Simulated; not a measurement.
**Br: density, localisation and related maps**

```
Br
1.0
     2.96656    2.96656   -0.03782
     3.00437   -3.00437    0.00000
    -1.45965   -1.45965   -3.71197
Br
2
Direct
  0.00000 0.00000 0.00000
  0.50000 0.50000 0.00000
```

Space group C2/m; a structure from a database of computed crystals, not necessarily the ambient phase; changed on purpose from its base cell (equal engineering shear yz, xz and xy -0.0133, equal normal strain along x, y and z +0.0500); computed pressure about −4 GPa in this cell; computed without spin polarisation.

The calculation used DFT PBE+D3(BJ), scalar-relativistic, plane waves, PAW.

The density is the valence pseudo-density of a PAW calculation; it isn't the true density close to the nuclei.

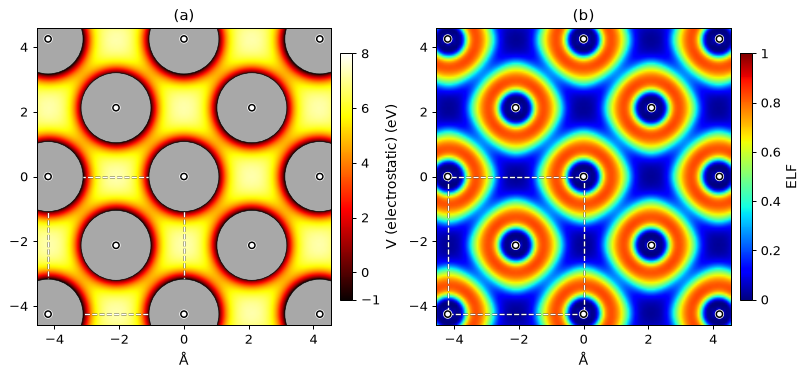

Figure 1. (a) electrostatic potential energy of an electron; (b) electron localisation function on the (001) plane of the conventional cell. Circles mark the nuclei in the plane (Br). Grey discs cover the atomic cores in the potential map.

Interpret the plot.

The plane passes through Br nuclei. Br–Br (2.99 Å): the ELF is about 0.25 at the midpoint. Outside the cores the potential energy rises away from the atoms and is highest about 2.1 Å from the nearest atoms; its zero is arbitrary.

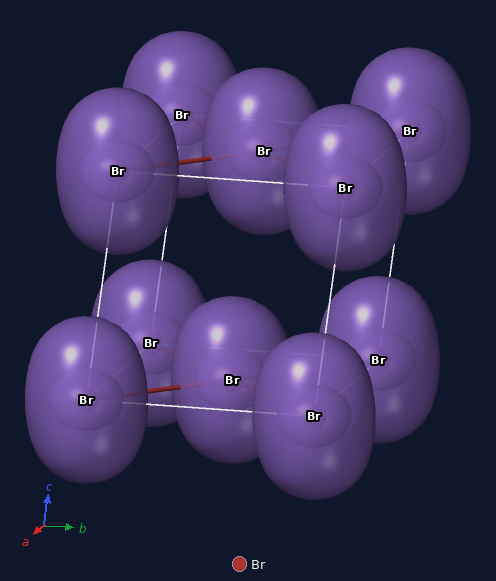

Figure 2. Isosurface of the ELF at 0.7 (purple), seen slightly off an axis. Core shells and regions of very low density are left out. Sticks mark near contacts.

What do the ELF domains correspond to?

The ELF exceeds this value in two regions wrapped around Br (the valence shell of each), counted in one cell of 2 atoms. Regions shared between cells count once.

Does the calculation make it a metal, or give it a gap?

It is gapless in this calculation (a metal or semimetal).

The PBE+D3(BJ) single point behind this took 32 s of wall time on one thread of Intel Xeon 6975P-C (Granite Rapids), with a peak memory of 1.1 GiB. Launch command: `dft run input.yaml --threads 1 --pin off --max-ram 2048MiB --backend cpu --events-out ev --progress --plain --runs-dir out`. The host was shared with other jobs. The program was a development build.
